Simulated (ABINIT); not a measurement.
# Positron calculation, with input and output: I (part 1 of 2)

I (4 atoms in the cell), computed with Kohn-Sham DFT of a periodic cell, PBE, JTH PAW PBE v2.0, no spin polarisation (ABINIT 10.8.3).

The structure derives from an entry of the Crystallography Open Database.

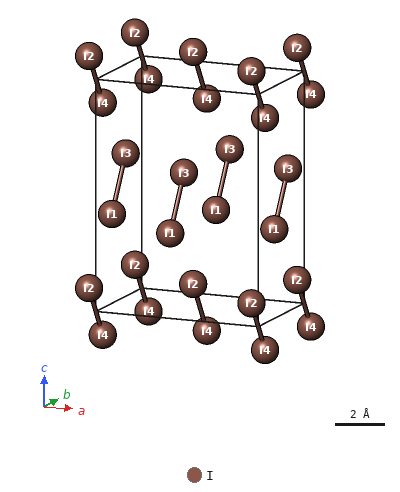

**Figure 1.** The structure (ball-and-stick view of the cell 2 times as large as that of the calculation, set on its symmetry axes, seen slightly off an axis; atoms are numbered from 1 in the order of the input). An atom can appear more than once, as a periodic image. Near neighbours in the periodic cell (some may lie outside the picture): I has 1 I at 2.68 Å.

Input:
```
# Datasets
ndtset 2

# Pseudopotentials
pp_dirpath "./"
pseudos "I.GGA_PBE-JTH.xml"

# Structure
acell 4.353113857 4.353113857 9.79344 Angstrom
rprim
     0.8350424821    -0.5501854715     0.0000000000
     0.8350424821     0.5501854715     0.0000000000
     0.0000000000     0.0000000000     1.0000000000
ntypat 1
znucl 53
natom 4
typat 1 1 1 1
chkprim 0
chksymtnons 0
tolsym 1.0e-6
xred
   0.6493000000   0.3507000000   0.3844000000
   0.1493000000   0.8507000000   0.1156000000
   0.3507000000   0.6493000000   0.6156000000
   0.8507000000   0.1493000000   0.8844000000

# Plane-wave basis
ecut 15.0
pawecutdg 30.0

# Exchange and correlation
ixc 11

# SCF cycle
nstep 80

# Output
iomode 3
prteig 0
prtebands 0
prtwf 0

# Dataset 1: electrons
kptopt1 1
ngkpt1 5 5 2
nshiftk1 1
shiftk1 0.0 0.0 0.0
nband1 18
occopt1 3
tsmear1 0.00183747
tolvrs1 1.0e-10
prtden1 1

# Dataset 2: positron in the electrons' density
positron2 1
ixcpositron2 1
getden2 1
kptopt2 0
nkpt2 1
kpt2 0.0 0.0 0.0
nband2 1
occopt2 2
occ2 1.0
posocc2 1.0
toldfe2 1.0e-7
nline2 10
nnsclo2 2
optforces2 0
optstress2 0
prtden2 0
```

Launched with:
```bash
abinit run.abi > log 2>&1
```

What the program printed:
```
.Version 10.8.3 of ABINIT
 DATASET    1 : space group Cm c a (# 64); Bravais oC (1-face-center ortho.)
================================================================================
 Values of the parameters that define the memory need for DATASET  1.
     intxc =       0    ionmov =       0      iscf =      17    lmnmax =       8
     lnmax =       4     mgfft =      72  mpssoang =       2    mqgrid =    4564
     natom =       4  nloc_mem =       2    nspden =       1   nspinor =       1
    nsppol =       1      nsym =       8    n1xccc =       1    ntypat =       1
    occopt =       3   xclevel =       2
       mpw =        3220          nfft =       64800          nkpt =          18
 PAW method is used; the additional fine FFT grid is defined by:
   mgfftf=        96    nfftf =    194400
================================================================================
================================================================================

 DATASET    2 : space group Cm c a (# 64); Bravais oC (1-face-center ortho.)
================================================================================
 Values of the parameters that define the memory need for DATASET  2.
     intxc =       0    ionmov =       0      iscf =      17    lmnmax =       8
     lnmax =       4     mgfft =      72  mpssoang =       2    mqgrid =    4564
     natom =       4  nloc_mem =       2    nspden =       1   nspinor =       1
    nsppol =       1      nsym =       8    n1xccc =       1    ntypat =       1
    occopt =       2   xclevel =       2
       mpw =        1585          nfft =       64800          nkpt =           1
 PAW method is used; the additional fine FFT grid is defined by:
   mgfftf=        96    nfftf =    194400
================================================================================
================================================================================

--------------------------------------------------------------------------------
------------- Echo of variables that govern the present computation ------------
--------------------------------------------------------------------------------
 -outvars: echo values of preprocessed input variables --------
            acell      8.2261929846E+00  8.2261929846E+00  1.8506919431E+01 Bohr
              amu      1.26904470E+02
          chkprim           0
      chksymtnons           0
             ecut      1.50000000E+01 Hartree
           getden1          0
           getden2          1
              ixc          11
           jdtset        1    2
           kptopt1          1
           kptopt2          0
         kptrlatt        5    0    0      0    5    0      0    0    2
          kptrlen1     3.70138389E+01
          kptrlen2     3.00000000E+01
            natom           4
            nband1         18
            nband2          1
           ndtset           2
            ngfft          30      30      72
          ngfftdg          45      45      96
             nkpt1         18
             nkpt2          1
            nline1          4
            nline2         10
           nnsclo1          0
           nnsclo2          2
            nstep          80
             nsym           8
           ntypat           1
           occopt1          3
           occopt2          2
        optforces1          2
        optforces2          0
        optstress1          1
        optstress2          0
        pawecutdg      3.00000000E+01 Hartree
         positron1          0
         positron2          1
           prtden1          1
           prtden2          0
        prtebands           0
           prteig           0
            prtwf           0
            rprim      8.3504248210E-01 -5.5018547150E-01  0.0000000000E+00
                       8.3504248210E-01  5.5018547150E-01  0.0000000000E+00
                       0.0000000000E+00  0.0000000000E+00  1.0000000000E+00
           shiftk1     0.00000000E+00  0.00000000E+00  0.00000000E+00
           shiftk2     5.00000000E-01  5.00000000E-01  5.00000000E-01
          spgroup          64
           toldfe1     0.00000000E+00 Hartree
           toldfe2     1.00000000E-07 Hartree
           tolsym      1.00000000E-06
           tolvrs1     1.00000000E-10
           tolvrs2     0.00000000E+00
           tsmear1     1.83747000E-03 Hartree
           tsmear2     1.00000000E-02 Hartree
            typat      1  1  1  1
           useylm           1
           xangst      3.6350350000E+00 -7.1515297197E-01  3.7645983360E+00
                       3.6350350000E+00  1.6798670279E+00  1.1321216640E+00
                       3.6350350000E+00  7.1515297197E-01  6.0288416640E+00
                       3.6350350000E+00 -1.6798670279E+00  8.6613183360E+00
            xcart      6.8692206081E+00 -1.3514432552E+00  7.1140598291E+00
                       6.8692206081E+00  3.1744886107E+00  2.1393998862E+00
                       6.8692206081E+00  1.3514432552E+00  1.1392859601E+01
                       6.8692206081E+00 -3.1744886107E+00  1.6367519544E+01
             xred      6.4930000000E-01  3.5070000000E-01  3.8440000000E-01
                       1.4930000000E-01  8.5070000000E-01  1.1560000000E-01
                       3.5070000000E-01  6.4930000000E-01  6.1560000000E-01
                       8.5070000000E-01  1.4930000000E-01  8.8440000000E-01
            znucl       53.00000

================================================================================

 chkinp: Checking input parameters for consistency, jdtset=   1.

 chkinp: Checking input parameters for consistency, jdtset=   2.

================================================================================
== DATASET  1 ==================================================================

--- !DatasetInfo
iteration_state: {dtset: 1, }
dimensions: {natom: 4, nkpt: 18, mband: 18, nsppol: 1, nspinor: 1, nspden: 1, mpw: 3220, }
cutoff_energies: {ecut:  15.0, pawecutdg:  30.0, }
electrons: {nelect:   2.80000000E+01, charge:   0.00000000E+00, occopt:   3.00000000E+00, tsmear:   1.83747000E-03, }
meta: {optdriver: 0, ionmov: 0, optcell: 0, iscf: 17, paral_kgb: 0, }
...

 Exchange-correlation functional for the present dataset will be:
  GGA: Perdew-Burke-Ernzerhof functional - ixc=11
  J.P.Perdew, K.Burke, M.Ernzerhof, PRL 77, 3865 (1996)

 Real(R)+Recip(G) space primitive vectors, cartesian coordinates (Bohr,Bohr^-1):
 R(1)=  6.8692206 -4.5259319  0.0000000  G(1)=  0.0727885 -0.1104745  0.0000000
 R(2)=  6.8692206  4.5259319  0.0000000  G(2)=  0.0727885  0.1104745  0.0000000
 R(3)=  0.0000000  0.0000000 18.5069194  G(3)=  0.0000000  0.0000000  0.0540338
 Unit cell volume ucvol=  1.1507463E+03 bohr^3
 Angles (23,13,12)=  9.00000000E+01  9.00000000E+01  6.67594760E+01 degrees

 Coarse grid specifications (used for wave-functions):

 getcut: wavevector=  0.0000  0.0000  0.0000  ngfft=  30  30  72
         ecut(hartree)=     15.000   => boxcut(ratio)=   2.09180

 Fine grid specifications (used for densities):

 getcut: wavevector=  0.0000  0.0000  0.0000  ngfft=  45  45  96
         ecut(hartree)=     30.000   => boxcut(ratio)=   2.10383

--- Pseudopotential description ------------------------------------------------
- pspini: atom type   1  psp file is ./I.GGA_PBE-JTH.xml
 Pseudopotential format is: paw10
 basis_size (lnmax)=  4 (lmn_size=  8), orbitals=   0   0   1   1
 Spheres core radius: rc_sph= 2.30022271
 Shapefunction is SIN type: shapef(r)=[sin(pi*r/rshp)/(pi*r/rshp)]**2
 Radius for shape functions =  2.10879093
 Compensation charge density is not taken into account in XC energy/potential

   9.31098194E+03                                ecore*ucvol(ha*bohr**3)
--------------------------------------------------------------------------------

================================================================================

--- !BeginCycle
iteration_state: {dtset: 1, }
solver: {iscf: 17, nstep: 80, nline: 4, wfoptalg: 10, }
tolerances: {tolvrs: 1.00E-10, }
...

     iter   Etot(hartree)      deltaE(h)  residm     nres2
 ETOT  1  -46.602203067225    -4.660E+01 1.786E-02 2.019E+00
 ETOT  2  -46.649063673541    -4.686E-02 3.996E-03 2.627E-01
 ETOT  3  -46.647703869958     1.360E-03 1.180E-03 5.880E-03
 ETOT  4  -46.647732341913    -2.847E-05 6.219E-04 1.261E-03
 ETOT  5  -46.647745587178    -1.325E-05 1.980E-04 1.197E-04
 ETOT  6  -46.647747349568    -1.762E-06 2.612E-04 2.101E-05
 ETOT  7  -46.647747977481    -6.279E-07 8.411E-05 6.909E-07
 ETOT  8  -46.647747995947    -1.847E-08 7.934E-05 1.529E-07
 ETOT  9  -46.647748001415    -5.468E-09 2.080E-05 4.770E-09
 ETOT 10  -46.647748001659    -2.442E-10 1.797E-05 6.505E-10
 ETOT 11  -46.647748001647     1.196E-11 4.535E-06 5.073E-11

 At SCF step   11       nres2   =  5.07E-11 < tolvrs=  1.00E-10 =>converged.

 Cartesian components of stress tensor (hartree/bohr^3)
  sigma(1 1)= -4.26734033E-05  sigma(3 2)=  0.00000000E+00
  sigma(2 2)= -4.95304843E-05  sigma(3 1)=  0.00000000E+00
  sigma(3 3)= -1.05764026E-04  sigma(2 1)=  0.00000000E+00

--- !ResultsGS
iteration_state: {dtset: 1, }
comment   : Summary of ground state results
lattice_vectors:
- [  6.8692206,  -4.5259319,   0.0000000, ]
- [  6.8692206,   4.5259319,   0.0000000, ]
- [  0.0000000,   0.0000000,  18.5069194, ]
lattice_lengths: [   8.22619,    8.22619,   18.50692, ]
lattice_angles: [ 90.000,  90.000,  66.759, ] # degrees, (23, 13, 12)
lattice_volume:   1.1507463E+03
convergence: {deltae:  1.196E-11, res2:  5.073E-11, residm:  4.535E-06, diffor: null, }
etotal    :  -4.66477480E+01
entropy   :   0.00000000E+00
fermie    :  -1.57364297E-01
cartesian_stress_tensor: # hartree/bohr^3
- [ -4.26734033E-05,   0.00000000E+00,   0.00000000E+00, ]
- [  0.00000000E+00,  -4.95304843E-05,   0.00000000E+00, ]
- [  0.00000000E+00,   0.00000000E+00,  -1.05764026E-04, ]
pressure_GPa:   1.9415E+00
xred      :
- [  6.4930E-01,   3.5070E-01,   3.8440E-01,  I]
- [  1.4930E-01,   8.5070E-01,   1.1560E-01,  I]
- [  3.5070E-01,   6.4930E-01,   6.1560E-01,  I]
- [  8.5070E-01,   1.4930E-01,   8.8440E-01,  I]
cartesian_forces: # hartree/bohr
- [ -2.89773640E-20,  -9.18671663E-03,  -1.71311071E-02, ]
- [ -2.89773640E-20,  -9.18671663E-03,   1.71311071E-02, ]
- [  2.81513070E-19,   9.18671663E-03,   1.71311071E-02, ]
- [ -2.23558342E-19,   9.18671663E-03,  -1.71311071E-02, ]
force_length_stats: {min:   1.94388938E-02, max:   1.94388938E-02, mean:   1.94388938E-02, }
...

 Integrated electronic density in atomic spheres:
 ------------------------------------------------
 Atom  Sphere_radius  Integrated_density
    1        2.30022          3.93063831
    2        2.30022          3.92741347
    3        2.30022          3.93063831
    4        2.30022          3.92741347

================================================================================

 ----iterations are completed or convergence reached----

 Mean square residual over all n,k,spin=   15.631E-09; max=  45.351E-07
 reduced coordinates (array xred) for    4 atoms
       0.649300000000      0.350700000000      0.384400000000
       0.149300000000      0.850700000000      0.115600000000
       0.350700000000      0.649300000000      0.615600000000
       0.850700000000      0.149300000000      0.884400000000
 rms dE/dt=  1.8617E-01; max dE/dt=  3.1704E-01; dE/dt below (all hartree)
    1      -0.041578453561      0.041578453561      0.317044019295
    2      -0.041578453561      0.041578453561     -0.317044019295
    3       0.041578453561     -0.041578453561     -0.317044019295
    4       0.041578453561     -0.041578453561      0.317044019295

 cartesian coordinates (angstrom) at end:
    1      3.63503500001318    -0.71515297197215     3.76459833600000
    2      3.63503500001318     1.67986702793458     1.13212166400000
    3      3.63503500001318     0.71515297197215     6.02884166400000
    4      3.63503500001318    -1.67986702793458     8.66131833600000

 cartesian forces (hartree/bohr) at end:
    1     -0.00000000000000    -0.00918671663496    -0.01713110712377
    2     -0.00000000000000    -0.00918671663496     0.01713110712377
    3      0.00000000000000     0.00918671663496     0.01713110712377
    4     -0.00000000000000     0.00918671663496    -0.01713110712377
 frms,max,avg= 1.1223051E-02 1.7131107E-02   0.000E+00  0.000E+00  0.000E+00 h/b
```
